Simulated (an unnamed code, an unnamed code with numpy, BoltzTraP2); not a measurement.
# What limits the mobility in AgCl (Chlorargyrite)

Estimate the carrier mobilities of AgCl (Chlorargyrite) from masses, dielectric constants, phonons and deformation potentials. The cell was relaxed beforehand at this level; its volume lies 6.2 % under that of the starting entry.

Calculated with the unnamed code; DFT LDA, scalar-relativistic, plane waves, PAW.

The database entry behind the starting cell differs from later determinations by our own check (an axis about 1.4 % short against later determinations), so it need not match the best structure at ambient conditions.

### Step 1. The starting structure

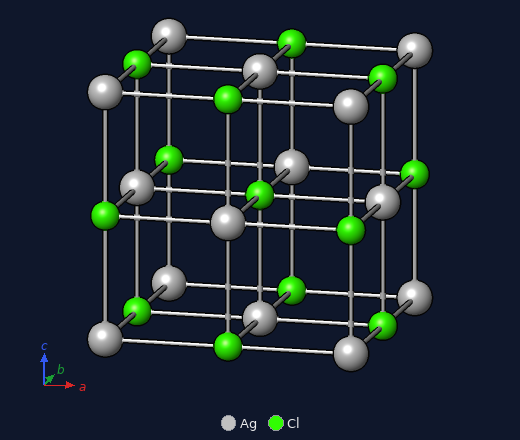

Start, viewed slightly off an axis; silver light grey, chlorine green. This picture shows the conventional cell, with its axes. Some periodic images of atoms are drawn too.

### Step 2. Tighter thresholds

The runs that follow take small differences, which need a base closer to rest than an ordinary relaxation gives.

input.yaml

```yaml
crystal:
  lattice:
    - [0.0, 2.6770675491, 2.6770675491]
    - [2.6770675491, 0.0, 2.6770675491]
    - [2.6770675491, 2.6770675491, 0.0]
  atoms:
    - { symbol: Ag, position: [0.0, 0.0, 0.0] }
    - { symbol: Cl, position: [0.5, 0.5, 0.5] }
kpoints:
  mp_grid: { grid: [8, 8, 8] }
hamiltonian:
  xc: lda
scf:
  occupations: { method: fixed }
output:
  forces: true
  stress: true
  eigenvalues: true
relax:
  adjacent_minimum: "off"
  f_tol: 0.001
  max_steps: 60
  cell: { stress_tol: 0.01 }
```

The run is started by

```console
dft run input.yaml --threads 2 --pin off --max-ram 5120MiB --backend cpu --events-out ev --progress --plain --runs-dir out
```

Numbers of over 12 decimals in the logs are rounded to 6 here.

Log:

```text
Engine: dft, aarch64-unknown-linux-gnu
Pseudopotentials: kind: paw
Pseudopotential: Ag, paw, valence charge 19, recommended cutoff 420 eV (normal), Ag.paw
Pseudopotential: Cl, paw, valence charge 7, recommended cutoff 420 eV (normal), Cl.paw
Functional definition: SPW92
  exchange = slater_x
  correlation = pw_c
Crystal: 2 atoms, lattice volume = 38.371 Å³
Basis set: ecut = 420 eV, 749 PW (Γ)
[...]
--- Relaxed structure (1 steps of the walk, 1 accepted, 1 SCFs on fresh bases) ---
  F+E_penalty+E_count = -8502.92785996 eV   max|allowed force component| = 4.700e-30 eV/Å   (the final SCF, on the basis selected at the relaxed cell)
  cell:  # Å, volume = 38.3714 Å³
    - [0.0, 2.6770675491, 2.6770675491]
    - [2.6770675491, 0.0, 2.6770675491]
    - [2.6770675491, 2.6770675491, 0.0]
  atoms:
    - { symbol: Ag, position: [0.0, 0.0, 0.0] }
    - { symbol: Cl, position: [0.5, 0.5, 0.5] }
[key lines of the parts left out:]
SCF converged after 5 iterations
Free energy (F): -8502.927860 eV
Fermi energy:    9.695937 eV
P = ⅓ Tr σ = 0.0025 GPa (0.025 kbar)
```

Run time: 1.3 s. Hardware: 2 threads of Arm Neoverse V2, shared host; peak memory 0.29 GiB; 2.4 s of CPU time.

Little changed from the start: no atom moved by 0.005 Å and no cell edge by 0.1 %.

Numbers from this step:

| Property | Result |
| --- | --- |
| free energy | -8502.9279 eV |
| pressure | 0.002508 GPa |
| energy per atom | -4251.4639 eV |
| volume per atom | 19.19 Å³ |
| VBM k | 0, 0, -0.5 |
| CBM k | 0, 0, 0 |
| gap on the ground-state mesh | 0.6267 eV |
| direct gap on the ground-state mesh | 3.340 eV |

### Step 3. Curvature at the band edges

Central differences along 13 directions give the curvature at each extremum. Two step lengths are used, which the caption names.

input.yaml, the sections that differ from step 2:

```yaml
scf:
  occupations: { method: gaussian, width: 0.01 }
  n_extra_bands: 8
output:
  eigenvalues: true
  eigenstates:
    kpoints:
      - [0.0, 0.0, 0.0]
      - [0.0, 0.003408548, 0.003408548]
      - [0.003408548, 0.0, 0.003408548]
      - [0.003408548, 0.003408548, 0.0]
      - [0.002410208, 0.002410208, 0.004820415]
      - [-0.002410208, 0.002410208, 0.0]
      - [0.002410208, 0.004820415, 0.002410208]
      - [-0.002410208, 0.0, 0.002410208]
      [... 98 more points cut here ...]
checkpoint:
  read: start.run
  write: ck
  compress: false
  write_wavefunctions: false
  write_every: 100000
# crystal, kpoints, hamiltonian: as in step 2
# relax: removed
```

Log:

```text
[...]
Crystal: 2 atoms, lattice volume = 38.371 Å³
Basis set: ecut = 420 eV, 749 PW (Γ)
Bands: 21, of which v1, the nominal top of the filled ones, is band 13 counted from 1 (12 counted from 0)
Symmetry: 48 space group operations
[...]
k-points: 29 of 512
[...]
--- Band table (eV; the first three rows and the last of 29) ---
  k-point 0: bands = [... 9 lower, 6.7387, 6.9417, 6.9417, 6.9417, 10.3226, 20.2021, 20.2021, 20.2021, ... 4 higher]
  k-point 1: bands = [... 9 lower, 6.7643, 7.0743, 7.7911, 7.7911, 11.1309, 18.8146, 19.9095, 19.9095, ... 4 higher]
  k-point 2: bands = [... 9 lower, 6.9319, 7.2501, 8.7041, 8.7041, 12.5233, 17.2198, 18.5602, 18.5602, ... 4 higher]
  k-point 28: bands = [... 9 lower, 7.2824, 7.3411, 7.3763, 8.1651, 13.8171, 17.3519, 17.3519, 17.4719, ... 4 higher]
[key lines of the parts left out:]
SCF converged after 2 iterations
Free energy (F): -8502.927860 eV
Fermi energy:    10.009440 eV
```

The job ended after 2.2 s (2 threads; peak memory 0.28 GiB; 3.7 s of CPU time).

Numbers from this step:

```
gap                             : 0.6267 eV
least direct gap at the extrema : 3.381 eV
```

Principal masses from central differences at 0.008 and 0.03 1/Å; none where several bands meet, where no mass tensor could be fitted or where the gap at the point is too small for a parabola. Band extrema:

```
      band  point  k1  k2    k3  valleys in the zone  degeneracy  E - E_VBM (eV)  direct gap there (eV)  m1 (m_e)  m2 (m_e)  m3 (m_e)  DOS mass of one valley (m_e)  conductivity mass (m_e)  non-parabolicity (1/eV)
conduction      Γ   0   0     0                    1           1          0.6267                  3.381     0.245     0.245     0.245                         0.245                    0.245                        -
   valence      L   0   0  -0.5                    4           2               0                  3.652         -         -         -                             -                        -                        -
```

The refined gap is 0.627 eV, within a few meV of the value on the ground-state mesh.

### Step 4. Deformation potentials

Levels of different cells share no zero. Differences between bands need none; single edges are taken against the potential at the nuclei and a deep semicore band.

This step: DFT LDA, scalar-relativistic, plane waves, PAW (unnamed code with numpy post-processing).

This step gave:

```yaml
bulk_modulus: 69.5 GPa
conduction_volume_potential: -4.35 eV, from the deepest semicore band
valence_volume_potential: -3.951 eV, from the deepest semicore band
c11: 97.7 GPa
c12: 55.4 GPa
c44: 4.5 GPa
effective_acoustic_potentials: 4.35 eV, electrons, as the scattering model takes them: the volume part, with a shear part where a uniaxial potential or b and d were obtained; below cubic symmetry the r.m.s. over the strain directions that were run, each counted once
volume_deformation_potential_of_the_gap: -0.399 eV, dE_gap/dlnV
pressure_coefficient_of_the_gap: 5.7 meV/GPa
```

Central differences at +-0.005; hydro per unit volume strain; trig: xy = yz = xz; mean over a degenerate set; potential at the nuclei: smooth potential under a Gaussian of 0.2 Å, mean over atoms; neither reference gives absolute potentials. Deformation, by row:

```
strain        band  point  kx (Å⁻¹)  ky (Å⁻¹)  kz (Å⁻¹)  dE/d(strain), from the electrostatic potential at the nuclei (eV)  the same from the deepest semicore band (eV)  lowest branch less the mean (eV)  highest branch less the mean (eV)
 hydro  conduction      Γ         0         0         0                                                             -4.495                                         -4.35                                 -                                  -
 hydro     valence      L    -0.587     0.587    -0.587                                                             -4.096                                        -3.951                                 0                                  0
    zz  conduction      Γ         0         0         0                                                             -4.498                                        -4.353                                 -                                  -
    zz     valence      L    -0.587     0.587    -0.587                                                             -4.097                                        -3.952                            -3.568                              3.568
  trig  conduction      Γ         0         0         0                                                              0.003                                             0                                 -                                  -
  trig     valence      L    -0.587     0.587    -0.587                                                              0.915                                         0.911                            -2.523                              2.523
  trig     valence      L    -0.587    -0.587    -0.587                                                             -2.728                                        -2.731                                 0                                  0
```

One per cent more volume, by uniform scaling, moves the gap of 0.63 eV by -4 meV.

### Step 5. Linear response at Γ

Polar scattering is set by the two dielectric constants and the longitudinal optical modes, which linear response at the zone centre gives.

This step: DFT LDA, scalar-relativistic, plane waves, PAW (unnamed code).

input.yaml, the sections that differ from step 3:

```yaml
scf:
  occupations: { method: fixed }
output:
  eigenvalues: true
phonons:
  method: dfpt
  dielectric: true
  rigid_motions: translations
# crystal, kpoints, hamiltonian: as in step 3
# checkpoint: removed
```

Log:

```text
[...]
Crystal: 2 atoms, lattice volume = 38.371 Å³
Basis set: ecut = 420 eV, 749 PW (Γ), exchange–correlation on 54×54×54 points (8 copies of the dense FFT grid, shifted against one another)
Bands: 17, of which v1, the nominal top of the filled ones, is band 13 counted from 1 (12 counted from 0)
Symmetry: 48 space group operations
k-points: 59 of 512 (irreducible under 8 space group operations, time reversal used)
[...]
optical modes at Γ + LO–TO along q̂ = [1.0000, 0.0000, 0.0000]:
      ω (cm⁻¹)  modes    IR ((D/Å)²/amu)
[...]
optical modes at Γ + LO–TO along q̂ = [0.0000, 1.0000, 0.0000]:
      ω (cm⁻¹)  modes    IR ((D/Å)²/amu)
        129.91      2             3.4590
        182.41      1             1.7295
  optical modes at Γ + LO–TO along q̂ = [0.0000, 0.0000, 1.0000]:
      ω (cm⁻¹)  modes    IR ((D/Å)²/amu)
        129.91      2             3.4590
        182.41      1             1.7295
[key lines of the parts left out:]
SCF converged after 7 iterations
Free energy (F): -8502.927860 eV
Fermi energy:    9.695939 eV
```

It took 20 s on 2 threads; peak memory 0.46 GiB.

This step gave:

| Item | Value |
| --- | --- |
| Γ frequencies | 0, 0, 0, 129.9, 129.9, 129.9 cm⁻¹ (negative: imaginary), no LO-TO term |
| point group | m-3m |

ε∞:

```
5.86 0.00 0.00
0.00 5.86 0.00
0.00 0.00 5.86
```

ε₀ (ions relaxed, fixed cell):

```
11.56  0.00  0.00
 0.00 11.56  0.00
 0.00  0.00 11.56
```

Born charge (rows field, columns displacement) (e), principal values of the symmetric part by kind of site:

```
atom  atoms with these values    low  middle   high   mean
 Ag1                        1   1.41    1.41   1.41   1.41
 Cl2                        1  -1.41   -1.41  -1.41  -1.41
```

In full for Ag1:

```
1.41 0.00 0.00
0.00 1.41 0.00
0.00 0.00 1.41
```

Transverse modes. Infrared lines, with heights relative to the strongest:

```
position (cm⁻¹)  label  IR intensity ((D/A)^2/amu), degenerate modes summed, relative
            130    T1u                                                            100
```

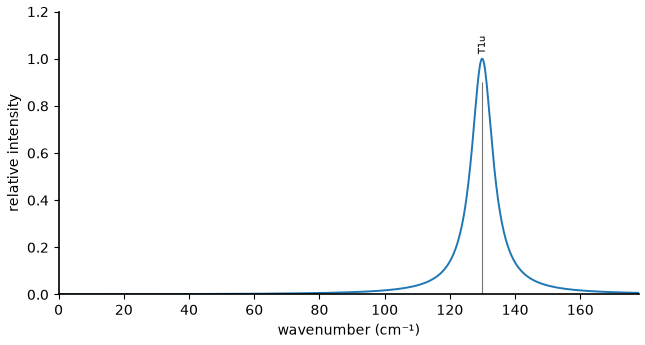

The infrared spectrum, broadened with Lorentzians of width 8 cm⁻¹; bars mark the lines.

No LO-TO term; unit eigenvectors of the mass-weighted matrix. Modes at Γ, with each element's share of the kinetic energy:

```
mode  frequency (cm⁻¹)  symmetry  Ag %  Cl %
   1               0.0       T1u    75    25
   2               0.0       T1u    75    25
   3               0.0       T1u    75    25
   4             129.9       T1u    25    75
   5             129.9       T1u    25    75
   6             129.9       T1u    25    75
```

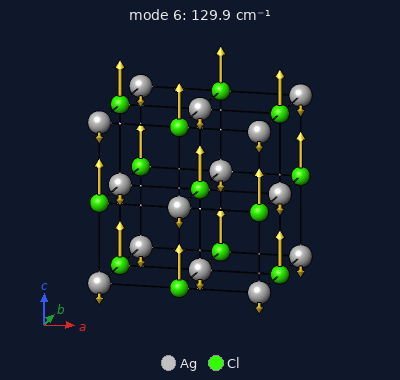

Displacement patterns of mode 6 at Γ; arrows are exaggerated. Some periodic images of atoms are drawn too.

The ions raise the dielectric constant from 5.86 to 11.6, as means over the axes. At Γ itself the modes leave out the LO-TO term; with it the longitudinal polar modes lie above their transverse partners.

### Step 6. Polaron and mobility models

The masses and dielectric data now enter closed formulas: Feynman's polaron for polar coupling, and, with the potentials and the stiffness, relaxation times for acoustic, polar and impurity scattering.

This step: DFT LDA, scalar-relativistic, plane waves, PAW (unnamed code with numpy post-processing).

This step gave:

```yaml
electron_hydrogenic_level: 24.9 meV, effective-mass donor or acceptor, conductivity mass and static constant
electron_bohr_radius: 25 Å
hole_hydrogenic_level: 65.6 meV, effective-mass donor or acceptor, conductivity mass and static constant
hole_bohr_radius: 9.5 Å
froehlich_estimate_of_the_gap_shift: -76.4 meV, zero-point, weak-coupling estimate
wannier_exciton_binding: 70.2, 18.1 meV, with eps_inf and with eps_static
```

Parabolic valleys; elastic rates added, polar scattering with in-scattering (Rode's ladder). Electrons at 300 K, model:

```
n = N_ionised (cm^-3)  mobility (cm²/Vs)  |S| (uV/K)  conductivity (S/cm)  power factor (uW/cm K²)
              1.00e15                161         905               0.0258                   0.0212
              1.00e16                160         707                0.256                    0.128
              1.00e17                154         514                 2.46                    0.649
              1.00e18                139         328                 22.3                      2.4
              1.00e19                137         155                  219                     5.29
              1.00e20                153          45                 2440                      4.9
```

Parabolic valleys; elastic rates added, polar scattering with in-scattering (Rode's ladder). Holes at 300 K, model:

```
n = N_ionised (cm^-3)  mobility (cm²/Vs)  |S| (uV/K)  conductivity (S/cm)  power factor (uW/cm K²)
              1.00e15               24.9        1297              0.00398                  0.00671
              1.00e16               24.8        1099               0.0398                    0.048
              1.00e17               24.5         902                0.392                    0.319
              1.00e18               23.2         709                 3.71                     1.87
              1.00e19               20.5         519                 32.9                     8.87
              1.00e20               19.9         317                  318                     32.1
```

Isotropic Froehlich model, one effective LO mode; binding, v, w, mass and radius near 0 K, while the mobility takes v and w at 300 K. Polarons, by row:

```
 carrier  Froehlich alpha  alpha hw (meV)  Feynman binding energy (meV)     v     w  model mass v²/w² (band masses)  radius (Å)  Hellwarth mobility at 300 K (cm²/Vs)
electron             1.02            23.1                          23.5  3.06  2.81                            1.18        65.9                                   130
    hole             2.36            53.3                          55.4  3.26  2.61                            1.55        18.2                                  16.7
```

300 K, model. Mobility against carriers; values in cm²/Vs:

```
carriers (cm^-3)  electron, mobility  hole, mobility
          1.0e15                 161            24.9
          1.0e16                 160            24.8
          1.0e17                 154            24.5
          1.0e18                 139            23.2
          1.0e19                 137            20.5
          1.0e20                 153            19.9
```

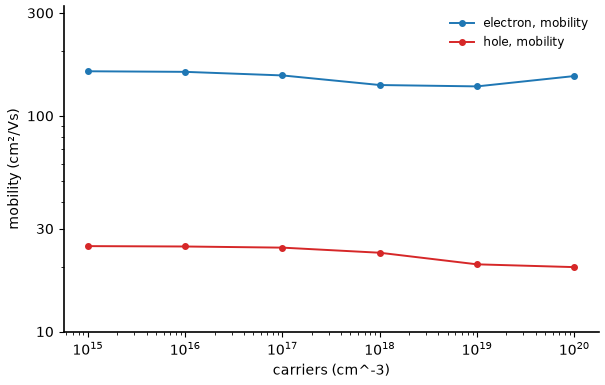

Mobility, plotted against carriers.

Models at n = N_ionised = 1e16 cm^-3; no intervalley or optical deformation scattering. Electron mobility against temperature; values in cm²/Vs:

```
temperature (K)  Hellwarth polaron  acoustic  polar optical  impurity  total
            100                488     47500           1310     17800   1040
            150                254     25900            455     28100    418
            200                183     16800            269     39300    257
            300                130      9160            165     63900    160
            400                107      5950            131     91100    127
            500               93.5      4260            113     1.2e5    109
            700               77.8      2570           93.8     1.8e5   89.2
```

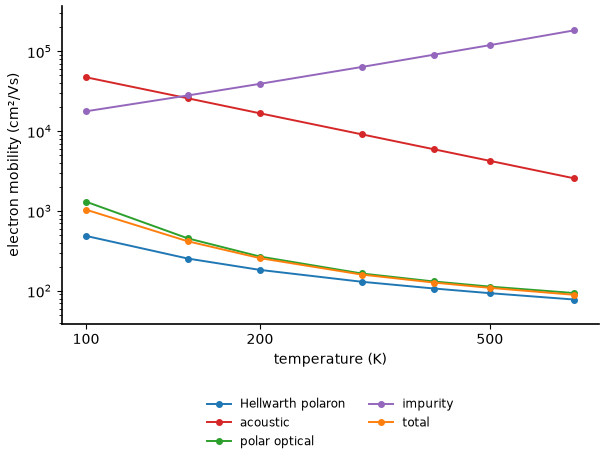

Electron mobility against temperature.

Models at n = N_ionised = 1e16 cm^-3; no intervalley or optical deformation scattering. Hole mobility against temperature; values in cm²/Vs:

```
temperature (K)  Hellwarth polaron  acoustic  polar optical  impurity  total
            100               58.1      1780            216     11700    178
            150               30.7       967           74.9     19100   67.8
            200               22.6       628           44.3     27300   40.9
            300               16.7       342           27.1     45600   24.8
            400               14.1       222           21.5     65900   19.2
            500               12.7       159           18.6     88000   16.2
            700               10.9      95.9           15.4     1.4e5   12.7
```

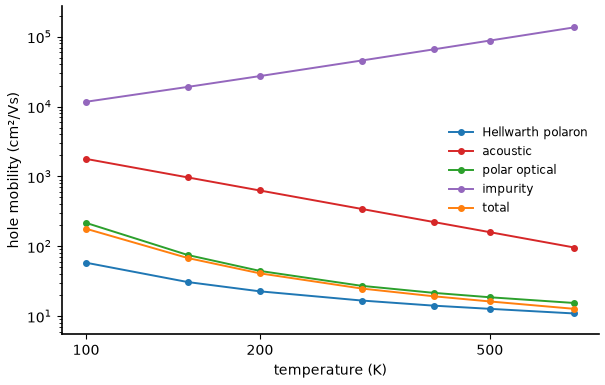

Hole mobility, plotted against temperature.

Formulas: α = (e²/4πε₀ħ)(1/ε∞ − 1/ε₀)√(m/2ħω) with the density-of-states mass of one valley; Feynman's variational v and w at temperature (Ōsaka), with Hellwarth's mobility on the conductivity mass; acoustic rate ∝ D² kT g(E)/C; Brooks–Herring impurities; elastic rates added at each energy, and the polar term solved with its in-scattering on Rode's ladder of energies E ± ħω; hydrogenic level 13.6 eV · m/ε₀² on the conductivity mass. The relaxation-time rows were computed again from the same inputs, since a first pass had left out the in-scattering and read low.

The models took:

| Property | Result |
| --- | --- |
| masses from | DFT LDA, scalar-relativistic, plane waves, PAW  |
| coupling from | DFT LDA, scalar-relativistic, plane waves, PAW  |
| ε∞ | 5.863  |
| ε static | 11.56  |
| LO energy | 22.62 meV, effective (Hellwarth-Biaggio B) |
| longitudinal modulus | 84.3 GPa |
| potential reference | deepest semicore band  |
| electron DOS mass | 0.245 m_e, one valley and band |
| electron conductivity mass | 0.245 m_e |
| electron valleys or bands | 1  |
| electron deformation potential | 4.35 eV (0.5 at least) |
| hole DOS mass | 1.31 m_e, one valley and band |
| hole conductivity mass | 0.644 m_e |
| hole valleys or bands | 8  |
| hole deformation potential | 3.95 eV (0.5 at least) |

### Step 7. What came out

* electron polaron: α = 1.02, binding 23.5 meV, Hellwarth mobility (polar modes) 130 cm²/Vs at 300 K
* hole polaron: α = 2.36, binding 55.4 meV, Hellwarth mobility (polar modes) 16.7 cm²/Vs at 300 K
* electron mobility, model, 300 K, 1e17 cm⁻³: 154 cm²/Vs
* hole mobility, model, 300 K, 1e17 cm⁻³: 24.5 cm²/Vs
* electron hydrogenic level: 24.9 meV, effective-mass donor or acceptor, conductivity mass and static constant
* electron bohr radius: 25 Å
* hole hydrogenic level: 65.6 meV, effective-mass donor or acceptor, conductivity mass and static constant
* hole bohr radius: 9.5 Å
* Fröhlich estimate of the gap shift: -76.4 meV, zero-point, weak-coupling estimate
* Wannier exciton binding: 70.2, 18.1 meV, with eps_inf and with eps_static

The relaxation-time mobilities include in-scattering, computed again from the inputs after a first pass without it. Both carriers couple with intermediate strength, and form large polarons of raised mass. The continuum model cannot tell whether a carrier traps itself on a few atoms, as holes do in many halides and oxides. Two models stand side by side: the polaron model dresses the carrier and counts polar modes alone, while the relaxation-time model keeps the bare mass and adds acoustic and impurity scattering, so their mobilities need not agree. Hellwarth's formula also reads low where kT is well under the phonon energy, by about 3kT/2ħω. For electrons at 300 K and 1e16 cm⁻³ the polar optical scattering limits the model's mobility. For holes at 300 K and 1e16 cm⁻³ the polar optical scattering limits the model's mobility. These are closed-form models on parabolic, isotropic bands, good for trends. They leave out intervalley, optical deformation and piezoelectric scattering, so where polar coupling is weak the mobilities can be several times too high, for holes up to ten times. Semilocal functionals usually give gaps that are too small, and light masses that are too light along with them. Spin–orbit coupling is left out, which can shift and split bands of the heavier elements.

[Launcher and loader lines and one remark on files are left out of these logs.]

[Logs are printed without paths, hosts, clocks, repeated set-up lines and the standing remarks that a program may print on its own settings, such as how far it seeks lower states.]

[Hosts, paths, dates, database ids (printed as entryN), source tags and the programs' standing remarks are cut or masked in the printed files.]
